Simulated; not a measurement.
**BaZrO3 (Pm-3m): from the cell to its phonons**

Task: relax BaZrO3 (Pm-3m), then find its harmonic phonons.

Main program and level: unnamed code; DFT PBE, scalar-relativistic, plane waves, PAW.

Experimental background.

“Excitation-Dependent Photoluminescence of BaZrO3:Eu3+ Crystals” (2022, pmc:9457899) reports for BaZrO3, cubic perovskite, by XRD Rietveld refinement (undoped submicron crystals from molten salt synthesis): lattice constant a (a, undoped) 4.1947 ± 0.0002 Å [submicron molten-salt powder; measurement temperature not stated].

For BaZrO3, cubic perovskite (ceramic, earlier study, 300 K), “Broadband dielectric spectroscopy of Ba(Zr,Ti)O3: dynamics of relaxors and diffuse ferroelectrics” (2013, arxiv:1312.3131) quotes earlier work: static dielectric constant (static permittivity) about 36 [polycrystalline ceramic; value quoted from the authors' earlier paper].

## Step 1: Starting point

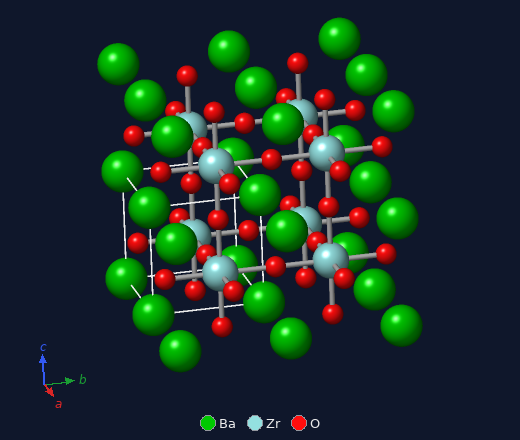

The cell as given, slightly off an axis (barium green, zirconium light teal, oxygen red). 2×2×2 cells are drawn. Some periodic images of atoms are drawn too.

Coordinates:

```cif
data_structure
_symmetry_space_group_name_H-M 'P 1'
_symmetry_Int_Tables_number 1
_cell_length_a 4.1913
_cell_length_b 4.1913
_cell_length_c 4.1913
_cell_angle_alpha 90.000
_cell_angle_beta 90.000
_cell_angle_gamma 90.000
_cell_volume 73.63
loop_
_atom_site_label
_atom_site_type_symbol
_atom_site_fract_x
_atom_site_fract_y
_atom_site_fract_z
_atom_site_occupancy
Ba1 Ba 0.00000 0.00000 0.00000 1
Zr2 Zr 0.50000 0.50000 0.50000 1
O3 O 0.00000 0.50000 0.50000 1
O4 O 0.50000 0.00000 0.50000 1
O5 O 0.50000 0.50000 0.00000 1
```

## Step 2: Relaxation

The cell and atoms are relaxed, since residual forces and stress would shift the frequencies.

Contents of input.yaml:

```yaml
crystal:
  lattice:
    - [4.19134, 0.0, 0.0]
    - [0.0, 4.19134, 0.0]
    - [0.0, 0.0, 4.19134]
  atoms:
    - { symbol: Ba, position: [0.0, 0.0, 0.0] }
    - { symbol: Zr, position: [0.5, 0.5, 0.5] }
    - { symbol: O, position: [0.0, 0.5, 0.5] }
    - { symbol: O, position: [0.5, 0.0, 0.5] }
    - { symbol: O, position: [0.5, 0.5, 0.0] }
kpoints:
  mp_grid: { grid: [6, 6, 6] }
hamiltonian:
  xc: pbe
scf:
  occupations: { method: gaussian, width: 0.02 }
output:
  forces: true
  stress: true
  eigenvalues: true
relax:
  adjacent_minimum: "off"
  f_tol: 0.005
  max_steps: 80
  cell: { stress_tol: 0.05 }
```

On the command line:

```sh
dft run input.yaml --threads 4 --pin off --max-ram 14336MiB --backend cpu --events-out ev --progress --plain --runs-dir out
```

Numbers of over 12 decimals in the logs are rounded to 6 here.

Log:

```text
Engine: dft, aarch64-unknown-linux-gnu
Pseudopotentials: kind: paw
Pseudopotential: Ba, paw, valence charge 10, recommended cutoff 420 eV (normal), Ba.paw
Pseudopotential: Zr, paw, valence charge 12, recommended cutoff 420 eV (normal), Zr.paw
Pseudopotential: O, paw, valence charge 6, recommended cutoff 420 eV (normal), O.paw
Functional definition: PBE
  parameter kappa = 0.804
  parameter beta = 0.066725
  exchange = pbe_x(kappa = kappa, mu = beta*pi^2/3)
  correlation = pbe_c(beta = beta)
Crystal: 5 atoms, lattice volume = 73.631 Å³
Basis set: ecut = 420 eV, 1419 PW (Γ), exchange–correlation on 60×60×60 points (8 copies of the dense FFT grid, shifted against one another)
Bands: 25, of which v1, the nominal top of the filled ones, is band 20 counted from 1 (19 counted from 0)
Symmetry: 48 space group operations
Space group: Pm-3m (ITA 221), of the structure as read, at distance tolerance 4.2e-5 Å
k-points: 20 of 216
Non-local potential: Ba, projectors of the file, l = 0: 3, l = 1: 2, l = 2: 2, l = 3: 2
Non-local potential: Zr, projectors of the file, l = 0: 3, l = 1: 2, l = 2: 2, l = 3: 2
Non-local potential: O, projectors of the file, l = 0: 2, l = 1: 2, l = 2: 1
PAW form: soft (Blöchl's): semilocal exchange-correlation on the pseudo side does not see the compensation charge
PAW one-centre angular grid: Ba, 194 points (default); XC on 64 Gauss nodes
PAW one-centre angular grid: Zr, 590 points (default); XC on 64 Gauss nodes
PAW one-centre angular grid: O, 110 points (default); XC on 64 Gauss nodes
Initial density: superposition of atomic densities (neutral atoms: chi_scale 0, normalization atom), corrected by the library's trained network
Initial wavefunctions: pseudopotential atomic-orbital guess
Functional: x = pbe(κ = 0.804, μ = 0.219515), c = pbe(β = 0.066725)
SCF iter   1: F=—  HF=-11844.670665 eV  |F-HF|=—  |Δ(HF+E_count)|=         —  Δρ=8.25e-4  dr2=2.25e-4  ethr=1.77e-3  ⟨swp⟩=7.7  Hψ=2702  notcnv=0
preconditioner: auto → Resta (q_TF=auto, 2.464 Å⁻¹)  ε∞=3.7  [insulator: Δε(μ)=3.227 eV  Ē_g=16.139 eV  σ=0.020 eV  W_gap=1.00  n_scr=18 (ndim 8)  ℏωp=26.7 eV  f_vac=0.000  D(μ)=0.00/eV (n_scr^D=0)  ε∞_Penn≈3.7]
SCF iter   2: F=—  HF=-11844.670643 eV  |F-HF|=—  |Δ(HF+E_count)|=   2.19e-5  Δρ=4.53e-4  dr2=7.33e-5  ethr=5.63e-7  ⟨swp⟩=2.8  Hψ=1137  notcnv=0  defer=6
SCF iter   3: F=—  HF=-11844.670700 eV  |F-HF|=—  |Δ(HF+E_count)|=   5.66e-5  Δρ=3.55e-4  dr2=6.87e-5  ethr=1.83e-7  ⟨swp⟩=2.0  Hψ=785  notcnv=0  defer=8
SCF iter   4: F=—  HF=-11844.670687 eV  |F-HF|=—  |Δ(HF+E_count)|=   1.28e-5  Δρ=9.62e-5  dr2=2.41e-6  ethr=1.72e-7  ⟨swp⟩=2.0  Hψ=683  notcnv=0  defer=8
iter 5 did not close the SCF: its close was put off for the readings that it lacked (scf_convergence_deferred on its scf_iter line)
SCF iter   5: F=-11844.670693 eV  HF=-11844.670693 eV  |F-HF|=3.67e-8  |Δ(HF+E_count)|=   5.95e-6  Δρ=7.71e-6  dr2=2.56e-8  ethr=6.04e-9  ⟨swp⟩=2.0  Hψ=813  notcnv=0  defer=8
SCF iter   6: F=-11844.670693 eV  HF=-11844.670693 eV  |F-HF|=1.47e-9  |Δ(HF+E_count)|=   4.25e-8  Δρ=1.59e-6  dr2=1.53e-9  ethr=6.40e-11  ⟨swp⟩=6.8  Hψ=2208  notcnv=0
SCF 1 converged in 6 iterations: F = -11844.670693 eV  dr2 = 1.53e-9
  greatest PAW one-centre occupation: 0.995 electrons in one spin orbital (limit 2), on the Zr atom at site 1 (counted from 0), in its partial waves of l = 0
relax step   1: F+E_penalty+E_count = -11844.67069310 eV  Δ(F+E_penalty+E_count) = +0.000e0 eV  max|allowed force component| = 4.326e-29 eV/Å  Δτ_max = 0.0000 Å  P = +4.049 GPa  Ω = 73.631 Å³  (6 SCF iters, dr2 threshold 1.00e-7 eV, accepted)
Crystal: 5 atoms, lattice volume = 76.429 Å³
Basis set: ecut = 420 eV, 1503 PW (Γ), exchange–correlation on 60×60×60 points (8 copies of the dense FFT grid, shifted against one another)
Initial density: handed on by an earlier stage of this run
Initial wavefunctions: those handed on with the density
iter 1 solved again at ethr=1.84e-5 eV; its pass at ethr=3.10e-3 eV (dr2=7.34e-3 eV) is discarded
SCF iter   1: F=—  HF=-11844.680644 eV  |F-HF|=—  |Δ(HF+E_count)|=         —  Δρ=3.59e-3  dr2=7.03e-3  ethr=1.84e-5  ⟨swp⟩=1.8  Hψ=3060  notcnv=0
preconditioner: auto → Resta (q_TF=auto, 2.449 Å⁻¹)  ε∞=3.7  [insulator: Δε(μ)=3.152 eV  Ē_g=15.974 eV  σ=0.020 eV  W_gap=1.00  n_scr=18 (ndim 8)  ℏωp=26.2 eV  f_vac=0.001  D(μ)=0.00/eV (n_scr^D=0)  ε∞_Penn≈3.7]
SCF iter   2: F=—  HF=-11844.679072 eV  |F-HF|=—  |Δ(HF+E_count)|=   1.57e-3  Δρ=1.37e-3  dr2=1.21e-3  ethr=1.76e-5  ⟨swp⟩=2.1  Hψ=882  notcnv=0
SCF iter   3: F=—  HF=-11844.678914 eV  |F-HF|=—  |Δ(HF+E_count)|=   1.58e-4  Δρ=7.06e-4  dr2=2.84e-4  ethr=3.02e-6  ⟨swp⟩=2.0  Hψ=837  notcnv=0
SCF iter   4: F=—  HF=-11844.678914 eV  |F-HF|=—  |Δ(HF+E_count)|=   2.09e-7  Δρ=1.49e-4  dr2=1.16e-5  ethr=7.10e-7  ⟨swp⟩=2.0  Hψ=825  notcnv=0
SCF iter   5: F=-11844.678930 eV  HF=-11844.678930 eV  |F-HF|=4.94e-7  |Δ(HF+E_count)|=   1.56e-5  Δρ=2.14e-5  dr2=2.57e-7  ethr=1.25e-9  ⟨swp⟩=6.5  Hψ=2882  notcnv=0
SCF 2 converged in 5 iterations: F = -11844.678930 eV  dr2 = 2.57e-7
relax step   2: F+E_penalty+E_count = -11844.67893041 eV  Δ(F+E_penalty+E_count) = -8.237e-3 eV  max|allowed force component| = 6.732e-30 eV/Å  Δτ_max = 0.0000 Å  P = -1.940 GPa  Ω = 76.429 Å³  energy of the carried Pulay correction = -8.568e-3 eV  (5 SCF iters, dr2 threshold 5.00e-7 eV, accepted)
Crystal: 5 atoms, lattice volume = 75.500 Å³
iter 1 solved again at ethr=2.10e-6 eV; its pass at ethr=3.10e-3 eV (dr2=8.38e-4 eV) is discarded
SCF iter   1: F=—  HF=-11844.687841 eV  |F-HF|=—  |Δ(HF+E_count)|=         —  Δρ=1.13e-3  dr2=6.63e-4  ethr=2.10e-6  ⟨swp⟩=2.0  Hψ=2974  notcnv=0
preconditioner: auto → Resta (q_TF=auto, 2.454 Å⁻¹)  ε∞=3.7  [insulator: Δε(μ)=3.181 eV  Ē_g=16.035 eV  σ=0.020 eV  W_gap=1.00  n_scr=18 (ndim 8)  ℏωp=26.3 eV  f_vac=0.000  D(μ)=0.00/eV (n_scr^D=0)  ε∞_Penn≈3.7]
SCF iter   2: F=—  HF=-11844.687688 eV  |F-HF|=—  |Δ(HF+E_count)|=   1.53e-4  Δρ=4.32e-4  dr2=1.15e-4  ethr=1.66e-6  ⟨swp⟩=2.0  Hψ=783  notcnv=0
SCF iter   3: F=—  HF=-11844.687628 eV  |F-HF|=—  |Δ(HF+E_count)|=   5.98e-5  Δρ=2.25e-4  dr2=2.65e-5  ethr=2.87e-7  ⟨swp⟩=2.4  Hψ=826  notcnv=0
SCF iter   4: F=—  HF=-11844.687630 eV  |F-HF|=—  |Δ(HF+E_count)|=   1.62e-6  Δρ=4.46e-5  dr2=1.01e-6  ethr=6.62e-8  ⟨swp⟩=2.0  Hψ=815  notcnv=0
SCF iter   5: F=-11844.687631 eV  HF=-11844.687631 eV  |F-HF|=4.34e-8  |Δ(HF+E_count)|=   1.24e-6  Δρ=6.39e-6  dr2=2.29e-8  ethr=1.25e-9  ⟨swp⟩=7.4  Hψ=2350  notcnv=0
SCF 3 converged in 5 iterations: F = -11844.687631 eV  dr2 = 2.29e-8
relax step   3: F+E_penalty+E_count = -11844.68763123 eV  Δ(F+E_penalty+E_count) = -8.701e-3 eV  max|allowed force component| = 6.876e-30 eV/Å  Δτ_max = 0.0000 Å  P = -0.072 GPa  Ω = 75.500 Å³  energy of the carried Pulay correction = -5.758e-3 eV  (5 SCF iters, dr2 threshold 5.00e-7 eV, accepted)
[...]
relax step   4: F+E_penalty+E_count = -11844.68774400 eV  Δ(F+E_penalty+E_count) = -1.128e-4 eV  max|allowed force component| = 8.375e-30 eV/Å  Δτ_max = 0.0000 Å  P = -0.001 GPa  Ω = 75.465 Å³  energy of the carried Pulay correction = -5.653e-3 eV  (4 SCF iters, dr2 threshold 1.30e-8 eV, accepted)
[...]
relax step   5: F+E_penalty+E_count = -11844.69453994 eV  Δ(F+E_penalty+E_count) = -6.796e-3 eV  max|allowed force component| = 1.007e-29 eV/Å  Δτ_max = 0.0000 Å  P = +0.145 GPa  Ω = 75.465 Å³  stress off target by 1.45e-1 GPa  SCF on the basis re-selected at this cell (its energy is not comparable with the rows above)  (6 SCF iters)
[...]
relax step   6: F+E_penalty+E_count = -11844.69436372 eV  Δ(F+E_penalty+E_count) = +1.762e-4 eV  max|allowed force component| = 1.200e-29 eV/Å  Δτ_max = 0.0000 Å  P = +0.004 GPa  Ω = 75.535 Å³  energy of the carried Pulay correction = -2.085e-4 eV  (4 SCF iters, dr2 threshold 5.23e-8 eV, accepted)
iter 1 solved again at ethr=2.70e-7 eV; its pass at ethr=3.10e-3 eV (dr2=1.08e-4 eV) is discarded
SCF iter   1: F=—  HF=-11844.694553 eV  |F-HF|=—  |Δ(HF+E_count)|=         —  Δρ=1.62e-5  dr2=5.57e-8  ethr=2.70e-7  ⟨swp⟩=3.0  Hψ=4115  notcnv=0
eigensolver tolerance schedule: the retry pair's looser diagonalisation over-reported the residual by 1939.50 of it (diagonalisation noise at 0.20 of the residual, at the tolerance the schedule requests for it); recorded, not acted on — ethr = c·dr2/N_el stays at c = 1.0e-1
SCF iter   2: F=—  HF=-11844.694519 eV  |F-HF|=—  |Δ(HF+E_count)|=   3.41e-5  Δρ=8.08e-6  dr2=1.24e-8  ethr=1.39e-10  ⟨swp⟩=3.0  Hψ=1260  notcnv=0
SCF iter   3: F=—  HF=-11844.694519 eV  |F-HF|=—  |Δ(HF+E_count)|=   8.33e-9  Δρ=5.37e-6  dr2=5.48e-9  ethr=3.10e-11  ⟨swp⟩=1.4  Hψ=533  notcnv=0
SCF iter   4: F=—  HF=-11844.694519 eV  |F-HF|=—  |Δ(HF+E_count)|=   8.24e-9  Δρ=2.10e-6  dr2=2.17e-9  ethr=1.37e-11  ⟨swp⟩=2.8  Hψ=892  notcnv=0
SCF iter   5: F=-11844.694519 eV  HF=-11844.694519 eV  |F-HF|=8.37e-11  |Δ(HF+E_count)|=  6.73e-11  Δρ=4.95e-7  dr2=4.38e-11  ethr=1.00e-12  ⟨swp⟩=4.1  Hψ=2318  notcnv=0
SCF 7 converged in 5 iterations: F = -11844.694519 eV  dr2 = 4.38e-11
relax step   7: F+E_penalty+E_count = -11844.69451860 eV  Δ(F+E_penalty+E_count) = -1.549e-4 eV  max|allowed force component| = 9.006e-30 eV/Å  Δτ_max = 0.0000 Å  P = +0.006 GPa  Ω = 75.535 Å³  stress off target by 5.86e-3 GPa  SCF on the basis re-selected at this cell (its energy is not comparable with the rows above)  (5 SCF iters)
basis re-selected at this cell: Δ(F+E_penalty+E_count) = -1.549e-4 eV, ΔP = +0.002 GPa vs the last step (what re-selecting the basis moved, of the pressure what is left beyond the Pulay correction that the steps carried, after the strain that the cell walked since its last selection, with what the two solves' SCF thresholds leave and, on support functions, any second-order correction that the steps lacked; it is no m [...]
SCF converged after 5 iterations
Free energy (F): -11844.694519 eV
Harris-Foulkes:  -11844.694519 eV  (|F-HF|=8.37e-11)
Internal energy: -11844.694519 eV  (E = F + TS)
E sigma→0 (E₀):  -11844.694519 eV
Fermi energy:    11.089257 eV
--- Per-component energies (eV) ---
  E_band       = -105.374908
  E_kinetic    = 1030.802565
  E_local      = -1968.953642  (includes V_loc(G=0)·N_el)
  E_nonlocal   = 275.797569
  E_hartree    = 696.133184
  E_xc         = -555.430108
  E_vxc        = -614.594596  (∫ρ·V_xc dr)
  E_paw        = -8652.102627  (= ΣΔE_a)
  E_vpaw       = -220.700656  (= ΣTr[D̂ρ^β])
  E_aug_tail   = 0.007393  (compensation charges beyond the density's cutoff)
  E_ewald      = -2670.948852
  E_smearing   = -0.000000  (= −TS)
  E_closure    = -0.000000  (closes the sum)
  Σ components = -11844.694519   (vs F -11844.694519, Δ=0.00e0)
--- Forces (eV/Å), atoms counted from 1 ---
  atom   1  Ba    -0.00000000     0.00000000    -0.00000000
  atom   2  Zr     0.00000000    -0.00000000    -0.00000000
  atom   3  O      0.00000000     0.00000000     0.00000000
  atom   4  O     -0.00000000     0.00000000     0.00000000
  atom   5  O     -0.00000000    -0.00000000     0.00000000
  max |Σ_I F_I| component: 7.56e-30 eV/Å
--- Stress (GPa, compression-positive) ---
        0.005863       0.000000      -0.000000
       -0.000000       0.005863      -0.000000
       -0.000000      -0.000000       0.005863
  P = ⅓ Tr σ = 0.0059 GPa (0.059 kbar)
--- Band table (eV; the first three rows and the last of 20) ---
  k-point 0: bands = [... 16 lower, 8.5386, 9.2750, 9.2750, 9.2750, 12.6791, 12.6791, 12.6791, 14.2108, ... 1 higher]
  k-point 1: bands = [... 16 lower, 8.3652, 8.6568, 9.1871, 9.1871, 12.7568, 13.2531, 13.2531, 14.6094, ... 1 higher]
  k-point 2: bands = [... 16 lower, 7.9938, 8.0606, 9.0764, 9.0764, 12.9299, 14.4027, 14.4027, 15.4446, ... 1 higher]
  k-point 19: bands = [... 16 lower, 7.0202, 9.4994, 9.4994, 9.4994, 15.4654, 15.4654, 15.4654, 16.2796, ... 1 higher]
--- Relaxed structure (5 steps of the walk, 5 accepted, 2 SCFs on fresh bases) ---
  F+E_penalty+E_count = -11844.69451860 eV   max|allowed force component| = 9.006e-30 eV/Å   (the final SCF, on the basis selected at the relaxed cell)
  cell:  # Å, volume = 75.5348 Å³
    - [4.227163, 0, 0]
    - [0, 4.227163, 0]
    - [0, 0.0, 4.227163]
  atoms:
    - { symbol: Ba, position: [0, 0, 0] }
    - { symbol: Zr, position: [0.5, 0.5, 0.5] }
    - { symbol: O, position: [0, 0.5, 0.5] }
    - { symbol: O, position: [0.5, 0, 0.5] }
    - { symbol: O, position: [0.5, 0.5, 0] }
```

Run time: 4.6 s. Hardware: 4 threads of Arm Neoverse V2, shared host; peak memory 0.41 GiB.

Relaxation path:

| step | energy less that of the first step (eV) | largest force component (eV/Å) | pressure (GPa) | volume (Å³) |
| --- | --- | --- | --- | --- |
| 1 | 0.0000 | 0.0000 | 4.05 | 73.63 |
| 2 | -0.0082 | 0.0000 | -1.94 | 76.43 |
| 3 | -0.0169 | 0.0000 | -0.07 | 75.50 |
| 4 | -0.0171 | 0.0000 | 0.00 | 75.47 |
| 5* | -0.0238 | 0.0000 | 0.14 | 75.47 |
| 6 | -0.0237 | 0.0000 | 0.00 | 75.53 |
| 7* | -0.0238 | 0.0000 | 0.01 | 75.53 |

Relaxation steps marked * repeat the geometry before them on a plane-wave basis chosen anew for their cell, so energy and pressure can jump there.

The run keeps the 48 symmetry operations that it works with, so distortions that break them were not tested.

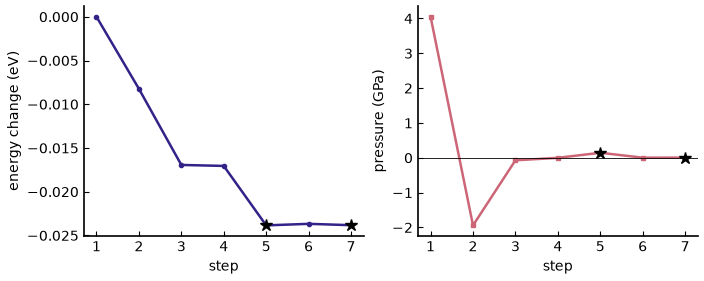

Energy and pressure along the relaxation. Stars mark steps on a basis chosen anew.

| conventional cell, symmetrised | before | after | change |
| --- | --- | --- | --- |
| a (Å) | 4.191 | 4.227 | +0.9 % |
| b (Å) | 4.191 | 4.227 | +0.9 % |
| c (Å) | 4.191 | 4.227 | +0.9 % |
| volume (Å³/atom) | 14.73 | 15.11 | +2.6 % |

Final coordinates:

```xyz
5
Lattice="4.2272 0.0000 0.0000 0.0000 4.2272 0.0000 0.0000 0.0000 4.2272" Properties=species:S:1:pos:R:3 pbc="T T T"
Ba    0.0000    0.0000    0.0000
Zr    2.1136    2.1136    2.1136
O     0.0000    2.1136    2.1136
O     2.1136    0.0000    2.1136
O     2.1136    2.1136    0.0000
```

This step gave:

- pressure: 0.005863 GPa
- gap on the k-mesh: 3.180 eV
- volume per atom: 15.11 Å³
- direct gap on mesh: 3.404 eV

In this step the volume went from 14.73 to 15.11 Å³/atom.

## Step 3: Tight relaxation

Phonons need a cell at rest on their own settings, so the relaxation is repeated with tight tolerances on forces and stress on the k mesh and occupations of the first response run.

Contents of input.yaml:

```yaml
crystal:
  lattice:
    - [4.2271626591, 0.0, 0.0]
    - [0.0, 4.2271626591, 0.0]
    - [0.0, 0.0, 4.2271626591]
  atoms:
    - { symbol: Ba, position: [0.0, 0.0, 0.0] }
    - { symbol: Zr, position: [0.5, 0.5, 0.5] }
    - { symbol: O, position: [0.0, 0.5, 0.5] }
    - { symbol: O, position: [0.5, 0.0, 0.5] }
    - { symbol: O, position: [0.5, 0.5, 0.0] }
kpoints:
  mp_grid: { grid: [6, 6, 6] }
hamiltonian:
  xc: pbe
scf:
  occupations: { method: fixed }
output:
  forces: true
  stress: true
  eigenvalues: true
relax:
  adjacent_minimum: "off"
  f_tol: 0.001
  max_steps: 60
  cell: { stress_tol: 0.01 }
```

Log:

```text
[...]
Crystal: 5 atoms, lattice volume = 75.535 Å³
Basis set: ecut = 420 eV, 1419 PW (Γ), exchange–correlation on 60×60×60 points (8 copies of the dense FFT grid, shifted against one another)
Bands: 25, of which v1, the nominal top of the filled ones, is band 20 counted from 1 (19 counted from 0)
Symmetry: 48 space group operations
[...]
k-points: 20 of 216
[...]
--- Relaxed structure (1 steps of the walk, 1 accepted, 1 SCFs on fresh bases) ---
[...]
cell:  # Å, volume = 75.5348 Å³
    - [4.2271626591, 0.0, 0.0]
    - [0.0, 4.2271626591, 0.0]
    - [0.0, 0.0, 4.2271626591]
  atoms:
    - { symbol: Ba, position: [0.0, 0.0, 0.0] }
    - { symbol: Zr, position: [0.5, 0.5, 0.5] }
    - { symbol: O, position: [0.0, 0.5, 0.5] }
    - { symbol: O, position: [0.5, 0.0, 0.5] }
    - { symbol: O, position: [0.5, 0.5, 0.0] }
[key lines of the parts left out:]
SCF converged after 8 iterations
Free energy (F): -11844.694519 eV
Fermi energy:    9.499395 eV
P = ⅓ Tr σ = 0.0059 GPa (0.059 kbar)
```

The job ended after 1.5 s (4 threads; peak memory 0.41 GiB; 5.1 s of CPU time).

Little changed from the start: no atom moved by 0.005 Å and no cell edge by 0.1 %.

Numbers from this step:

```yaml
pressure: 0.005862 GPa
```

The forces vanish by symmetry and the pressure is 0.006 GPa, within the tolerances set. The cell now holds 15.11 Å³/atom.

[end of part 1 of 2]

[Logs are printed without paths, hosts, clocks, repeated set-up lines and the standing remarks that a program may print on its own settings, such as how far it seeks lower states.]

[Hosts, paths, dates, database ids (printed as entryN), source tags and the programs' standing remarks are cut or masked in the printed files.]
